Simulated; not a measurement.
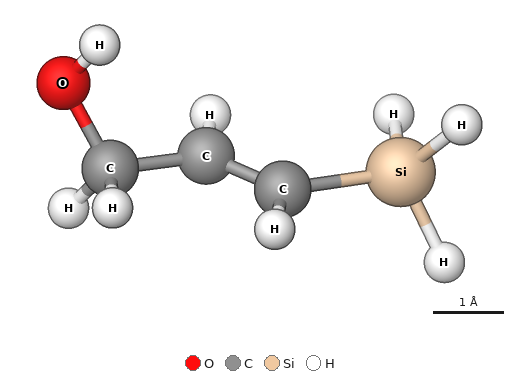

**Figure 1.** The input geometry (ball-and-stick view, seen at a tilt). Bond lengths as drawn: C–C 1.33 to 1.49 Å, C–H 1.09 to 1.10 Å, C–O 1.41 Å, C–Si 1.86 Å, H–O 0.96 Å and H–Si 1.49 Å.

# Molecular dynamics of C$_{3}$H$_{8}$OSi (part 1 of 3)

System: C$_{3}$H$_{8}$OSi, SMILES OCC=C[SiH3].
Method: RKS PBE-d3bj/def2-SVP.

The geometry comes from this level: PBE0-D4/def2-TZVP.

Input
```yaml
crystal:
  periodic: [false, false, false]
  atoms:
    - {symbol: O, position_ang: [-2.741168, 0.481627, 0.402230]}
    - {symbol: C, position_ang: [-1.764076, -0.538628, 0.459793]}
    - {symbol: C, position_ang: [-0.505058, -0.150698, -0.244487]}
    - {symbol: C, position_ang: [0.711433, -0.181331, 0.299127]}
    - {symbol: Si, position_ang: [2.252173, 0.308694, -0.615189]}
    - {symbol: H, position_ang: [-2.363543, 1.273737, 0.794491]}
    - {symbol: H, position_ang: [-2.216687, -1.403528, -0.035147]}
    - {symbol: H, position_ang: [-1.540903, -0.829000, 1.495255]}
    - {symbol: H, position_ang: [-0.641298, 0.190162, -1.270669]}
    - {symbol: H, position_ang: [0.794383, -0.520949, 1.332527]}
    - {symbol: H, position_ang: [2.955479, 1.414317, 0.090975]}
    - {symbol: H, position_ang: [3.199091, -0.835497, -0.710906]}
    - {symbol: H, position_ang: [1.880674, 0.756393, -1.983200]}
basis:
  gaussian: {orbitals: def2-SVP}
hamiltonian: {xc: {name: PBE}, dispersion: d3bj}
md: {timestep: 2 fs, n_steps: 30, ensemble: nve, temperature: 1000, initial_velocities: maxwell_boltzmann, seed: 250}
```

Run on 4 threads of Arm Neoverse V1, 23 GiB of memory available, shared host.

Run as:
```bash
dft run in.yaml --threads 4 --pin off --events-out ev --progress --plain --max-ram 10444MiB
```

Output
```
Functional definition: PBE
  name "PBE"
  cite "Perdew, Burke & Ernzerhof, Phys. Rev. Lett. 77, 3865 (1996) doi:10.1103/PhysRevLett.77.3865"
  parent pbe
  parameter kappa = 0.804
  parameter beta = 0.06672455060314922
  exchange = pbe_x(kappa = kappa, mu = beta*pi^2/3)
  correlation = pbe_c(beta = beta)
1277 factors; their error is unknown
mean field evaluation 1: about -13138.5504 eV, gradient 6.1e1 eV
mean field evaluation 2: about -13125.7808 eV, gradient 9.5e1 eV
mean field evaluation 4: about -13147.6216 eV, gradient 9.0e0 eV
mean field evaluation 8: about -13147.8200 eV, gradient 1.8e-1 eV
mean field evaluation 16: about -13147.7433 eV, gradient 1.7e-4 eV
mean field -13147.74325256 eV, -483.1706526713 hartree, gradient 2.3e-5 eV, S^2 0.000000; 0 other end points of the search recorded, 0 dependent functions left out
the calculation of the forces begins
reference -13147.74329051 eV, -483.1706540657 hartree; 24, 24 occupied and 90, 90 virtual orbitals, 1277 factors
md step     0: t =     0.00 fs  T =  1000.0 K  F+E_penalty+E_count = -13148.00536721 eV  E_kin = 1.421860 eV  conserved = -13146.58350722 eV  (27 SCF iters)
these checks for a lower state are left out or cut short: starts, cluster_reference, orbital_swaps, neighbouring_geometries, increment
1277 factors; their error is unknown
mean field -13147.35507580 eV, -483.1563874382 hartree, gradient 6.9e-6 eV, S^2 0.000000; 0 other end points of the search recorded, 0 dependent functions left out
the calculation of the forces begins
reference -13147.35511369 eV, -483.1563888307 hartree; 24, 24 occupied and 90, 90 virtual orbitals, 1277 factors
md step     1: t =     2.00 fs  T =   809.7 K  F+E_penalty+E_count = -13147.61688436 eV  E_kin = 1.151302 eV  conserved = -13146.46558188 eV  (30 SCF iters, 5 dispersion substeps)
[... from here on the SCF iterations and repeated set-up lines of each step are left out, up to the last step ...]
md step     2: t =     4.00 fs  T =   671.3 K  F+E_penalty+E_count = -13147.46201706 eV  E_kin = 0.954440 eV  conserved = -13146.50757692 eV  (30 SCF iters, 5 dispersion substeps)
md step     3: t =     6.00 fs  T =   546.7 K  F+E_penalty+E_count = -13147.29286484 eV  E_kin = 0.777339 eV  conserved = -13146.51552593 eV  (29 SCF iters, 5 dispersion substeps)
md step     4: t =     8.00 fs  T =   385.9 K  F+E_penalty+E_count = -13147.00073332 eV  E_kin = 0.548764 eV  conserved = -13146.45196892 eV  (31 SCF iters, 5 dispersion substeps)
md step     5: t =    10.00 fs  T =   543.7 K  F+E_penalty+E_count = -13147.31417120 eV  E_kin = 0.773004 eV  conserved = -13146.54116718 eV  (32 SCF iters, 5 dispersion substeps)
md step     6: t =    12.00 fs  T =   597.3 K  F+E_penalty+E_count = -13147.33953601 eV  E_kin = 0.849311 eV  conserved = -13146.49022530 eV  (31 SCF iters, 5 dispersion substeps)
md step     7: t =    14.00 fs  T =   666.6 K  F+E_penalty+E_count = -13147.47620714 eV  E_kin = 0.947883 eV  conserved = -13146.52832426 eV  (31 SCF iters, 5 dispersion substeps)
md step     8: t =    16.00 fs  T =   728.7 K  F+E_penalty+E_count = -13147.56728080 eV  E_kin = 1.036108 eV  conserved = -13146.53117325 eV  (30 SCF iters, 5 dispersion substeps)
md step     9: t =    18.00 fs  T =   595.6 K  F+E_penalty+E_count = -13147.34600911 eV  E_kin = 0.846841 eV  conserved = -13146.49916832 eV  (30 SCF iters, 5 dispersion substeps)
md step    10: t =    20.00 fs  T =   587.1 K  F+E_penalty+E_count = -13147.34787588 eV  E_kin = 0.834816 eV  conserved = -13146.51306019 eV  (32 SCF iters, 5 dispersion substeps)
md step    11: t =    22.00 fs  T =   565.7 K  F+E_penalty+E_count = -13147.35433876 eV  E_kin = 0.804374 eV  conserved = -13146.54996426 eV  (31 SCF iters, 5 dispersion substeps)
md step    12: t =    24.00 fs  T =   437.1 K  F+E_penalty+E_count = -13147.07564012 eV  E_kin = 0.621452 eV  conserved = -13146.45418856 eV  (32 SCF iters, 5 dispersion substeps)
md step    13: t =    26.00 fs  T =   598.1 K  F+E_penalty+E_count = -13147.38774161 eV  E_kin = 0.850347 eV  conserved = -13146.53739501 eV  (29 SCF iters, 5 dispersion substeps)
md step    14: t =    28.00 fs  T =   543.6 K  F+E_penalty+E_count = -13147.28070168 eV  E_kin = 0.772933 eV  conserved = -13146.50776857 eV  (30 SCF iters, 5 dispersion substeps)
md step    15: t =    30.00 fs  T =   514.1 K  F+E_penalty+E_count = -13147.21700173 eV  E_kin = 0.730935 eV  conserved = -13146.48606628 eV  (31 SCF iters, 5 dispersion substeps)
md step    16: t =    32.00 fs  T =   591.5 K  F+E_penalty+E_count = -13147.37850224 eV  E_kin = 0.841064 eV  conserved = -13146.53743823 eV  (31 SCF iters, 5 dispersion substeps)
md step    17: t =    34.00 fs  T =   408.9 K  F+E_penalty+E_count = -13147.06602248 eV  E_kin = 0.581386 eV  conserved = -13146.48463644 eV  (32 SCF iters, 5 dispersion substeps)
md step    18: t =    36.00 fs  T =   430.2 K  F+E_penalty+E_count = -13147.12842366 eV  E_kin = 0.611627 eV  conserved = -13146.51679640 eV  (32 SCF iters, 5 dispersion substeps)
md step    19: t =    38.00 fs  T =   490.4 K  F+E_penalty+E_count = -13147.24316762 eV  E_kin = 0.697326 eV  conserved = -13146.54584188 eV  (30 SCF iters, 5 dispersion substeps)
md step    20: t =    40.00 fs  T =   367.5 K  F+E_penalty+E_count = -13146.97618356 eV  E_kin = 0.522473 eV  conserved = -13146.45371014 eV  (31 SCF iters, 5 dispersion substeps)
md step    21: t =    42.00 fs  T =   515.3 K  F+E_penalty+E_count = -13147.26929117 eV  E_kin = 0.732745 eV  conserved = -13146.53654653 eV  (32 SCF iters, 5 dispersion substeps)
md step    22: t =    44.00 fs  T =   478.3 K  F+E_penalty+E_count = -13147.20875984 eV  E_kin = 0.680097 eV  conserved = -13146.52866303 eV  (31 SCF iters, 5 dispersion substeps)
md step    23: t =    46.00 fs  T =   379.7 K  F+E_penalty+E_count = -13146.98734730 eV  E_kin = 0.539873 eV  conserved = -13146.44747405 eV  (31 SCF iters, 5 dispersion substeps)
md step    24: t =    48.00 fs  T =   511.0 K  F+E_penalty+E_count = -13147.27127410 eV  E_kin = 0.726585 eV  conserved = -13146.54468928 eV  (32 SCF iters, 5 dispersion substeps)
md step    25: t =    50.00 fs  T =   436.5 K  F+E_penalty+E_count = -13147.07960262 eV  E_kin = 0.620703 eV  conserved = -13146.45889990 eV  (32 SCF iters, 5 dispersion substeps)
md step    26: t =    52.00 fs  T =   523.7 K  F+E_penalty+E_count = -13147.25686916 eV  E_kin = 0.744645 eV  conserved = -13146.51222439 eV  (32 SCF iters, 5 dispersion substeps)
md step    27: t =    54.00 fs  T =   593.8 K  F+E_penalty+E_count = -13147.35458212 eV  E_kin = 0.844264 eV  conserved = -13146.51031834 eV  (31 SCF iters, 5 dispersion substeps)
md step    28: t =    56.00 fs  T =   531.4 K  F+E_penalty+E_count = -13147.24128183 eV  E_kin = 0.755550 eV  conserved = -13146.48573148 eV  (31 SCF iters, 5 dispersion substeps)
md step    29: t =    58.00 fs  T =   596.4 K  F+E_penalty+E_count = -13147.38170176 eV  E_kin = 0.848003 eV  conserved = -13146.53369886 eV  (31 SCF iters, 5 dispersion substeps)
these checks for a lower state are left out or cut short: starts, cluster_reference, orbital_swaps, neighbouring_geometries, increment
1277 factors; their error is unknown
mean field -13146.94539262 eV, -483.1413318591 hartree, gradient 1.1e-5 eV, S^2 0.000000; 0 other end points of the search recorded, 0 dependent functions left out
the calculation of the forces begins
reference -13146.94542945 eV, -483.1413332125 hartree; 24, 24 occupied and 90, 90 virtual orbitals, 1277 factors
1277 factors; their error is unknown
mean field evaluation 256: about -13146.7167 eV, gradient 1.2e1 eV
mean field -13146.94539262 eV, -483.1413318591 hartree, gradient 2.1e-5 eV, S^2 0.000000; 1 other end points of the search recorded, 0 dependent functions left out
the calculation of the forces begins
reference -13146.94542945 eV, -483.1413332125 hartree; 24, 24 occupied and 90, 90 virtual orbitals, 1277 factors
md step    30: t =    60.00 fs  T =   506.6 K  F+E_penalty+E_count = -13147.21654328 eV  E_kin = 0.720317 eV  conserved = -13146.49622596 eV  (31 SCF iters, 5 dispersion substeps)
```

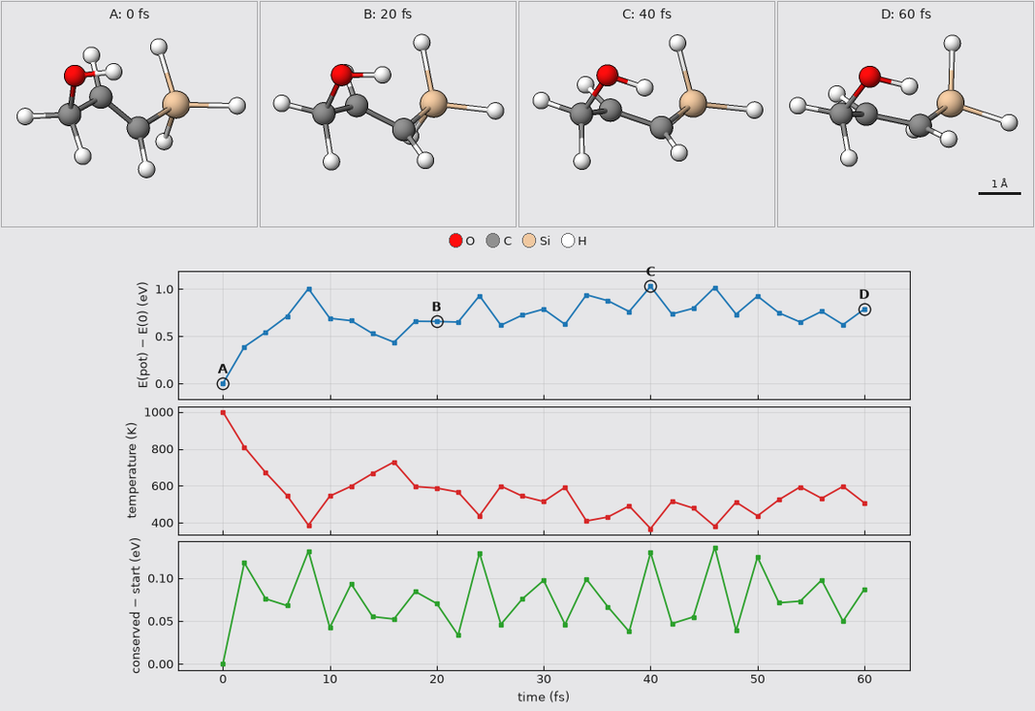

**Figure 2.** Frames of the molecular dynamics (ball-and-stick, seen at a tilt) above the curves, on which the letters mark them. The trajectory kept here has 31 frames over 60 fs. The temperature starts at 1000 K, ranges from 367 to 1000 K and averages 492 K over the second half. The potential energy ends 0.789 eV above its first value. The conserved quantity stays within 0.14 eV. After an unweighted best fit of the last frame on the first, the root-mean-square displacement is 0.63 Å, and H9 has moved furthest (1.22 Å).

```
Total energy: -13147.21658011 eV, -483.1512978157 hartree
Atom 0 at    -2.333801     0.668145     0.443983 Å, force     0.491520     1.344559     0.214728 eV/Å
Atom 1 at    -1.880739    -0.637562     0.315808 Å, force     2.647658    -0.445170     2.436033 eV/Å
Atom 2 at    -0.414468    -0.647926    -0.252027 Å, force    -2.222742     0.163505     0.229691 eV/Å
Atom 3 at     0.593738    -0.001475     0.367699 Å, force    -0.329518    -1.225630    -3.351684 eV/Å
Atom 4 at     2.093392     0.394440    -0.594577 Å, force     0.941988    -0.388658    -0.251712 eV/Å
Atom 5 at    -1.560386     1.111220     0.903030 Å, force    -1.126243    -0.153694    -0.573147 eV/Å
Atom 6 at    -2.526849    -1.231457    -0.292291 Å, force    -1.015769    -0.610876    -0.775221 eV/Å
Atom 7 at    -1.827977    -1.086766     1.389323 Å, force    -0.122633    -0.156358    -1.158453 eV/Å
Atom 8 at    -0.413814    -1.021404    -1.305718 Å, force     0.708966     0.093811     0.353857 eV/Å
Atom 9 at     0.552540     0.454415     1.289084 Å, force    -0.661920     1.056247     2.975665 eV/Å
Atom 10 at     2.952831     1.090135     0.405158 Å, force     0.577146    -0.028230    -0.018032 eV/Å
Atom 11 at     2.553267    -0.937619    -1.130463 Å, force     0.429323     0.102380     0.047591 eV/Å
Atom 12 at     2.008915     1.278195    -1.793348 Å, force    -0.317774     0.248114    -0.129317 eV/Å
Dipole moment:     0.094884    -0.079252     0.087576 e Å
```

Trajectory as extended XYZ (Å, eV, eV/Å), 31 frames, from step=0 to step=30
```
13
Properties=species:S:1:pos:R:3:forces:R:3 step=0 time_fs=0.0 energy=-13148.00537 temperature=1000.0
O    -2.7412    0.4816    0.4022   -0.5956  -0.3521  -0.3917
C    -1.7641   -0.5386    0.4598   -0.0926   0.5445  -0.0681
C    -0.5051   -0.1507   -0.2445   -0.6595  -0.1505  -0.0304
C     0.7114   -0.1813    0.2991    0.7269   0.0860   0.0395
Si    2.2522    0.3087   -0.6152    0.0235   0.0032   0.0362
H    -2.3635    1.2737    0.7945    0.3414   0.5249   0.2897
H    -2.2167   -1.4035   -0.0351   -0.2137  -0.4929  -0.2495
H    -1.5409   -0.8290    1.4953    0.1773  -0.2668   0.5644
H    -0.6413    0.1902   -1.2707   -0.1193   0.1890  -0.5503
H     0.7944   -0.5209    1.3325    0.0724  -0.1870   0.5505
H     2.9555    1.4143    0.0910    0.1795   0.2478   0.1433
H     3.1991   -0.8355   -0.7109    0.2274  -0.2445  -0.0312
H     1.8807    0.7564   -1.9832   -0.0678   0.0985  -0.3024
13
Properties=species:S:1:pos:R:3:forces:R:3 step=1 time_fs=2.0 energy=-13147.61688 temperature=809.7
O    -2.7379    0.4950    0.4074    0.5117   0.6900   0.0014
C    -1.7538   -0.5334    0.4523   -1.6165  -0.8219  -3.4122
C    -0.4959   -0.1791   -0.2470   -0.3591  -0.0091   0.7822
C     0.7254   -0.1608    0.3056    0.0829  -0.8199   2.0272
Si    2.2347    0.3084   -0.6171    0.2331   0.6065  -0.1717
H    -2.2857    1.2774    0.8256   -0.5129  -0.6103  -0.3856
H    -2.1632   -1.4763   -0.1245    0.1614   1.3982   0.7211
H    -1.6600   -0.8571    1.4234    0.8753  -1.0851   3.2061
H    -0.6903    0.0917   -1.2751    0.1607   0.4002  -0.8884
H     0.8245   -0.5190    1.4250   -0.1767   0.6542  -1.7418
H     2.9967    1.3457    0.1198    0.1134   0.4851   0.1737
H     3.1898   -0.7847   -0.6783    0.5797  -0.9009  -0.2055
H     1.8911    0.7952   -1.9905   -0.0530   0.0130  -0.1064
13
Properties=species:S:1:pos:R:3:forces:R:3 step=2 time_fs=4.0 energy=-13147.46202 temperature=671.3
O    -2.7334    0.5099    0.4126    1.0904   0.4997  -0.1409
C    -1.7486   -0.5309    0.4338   -1.9823  -2.5009  -0.2367
C    -0.4880   -0.2076   -0.2470    0.0469   0.5313   0.1721
C     0.7397   -0.1429    0.3186   -0.8611  -1.0745   1.9118
Si    2.2176    0.3090   -0.6192    1.0669   0.8821  -0.3314
H    -2.2274    1.2576    0.8419   -0.7631  -0.5418  -0.4660
H    -2.1036   -1.4955   -0.1862   -0.1364   1.7702   0.9403
H    -1.7457   -0.9267    1.4744    0.8803  -0.0329   0.0987
H    -0.7331    0.0085   -1.3135    0.6629   0.2743   0.1558
H     0.8479   -0.4920    1.4508   -0.2656   0.7789  -1.9560
H     3.0423    1.2957    0.1553   -0.1339   0.4240   0.0029
H     3.2028   -0.7684   -0.6535    0.4154  -0.9001  -0.3192
H     1.8995    0.8345   -2.0019   -0.0203  -0.1104   0.1686
```

Time and hardware: the run behind this (13 atoms in its input) needed 36 s (wall time) on 4 threads of Arm Neoverse V1. The machine was shared with other jobs. The program was a development build.
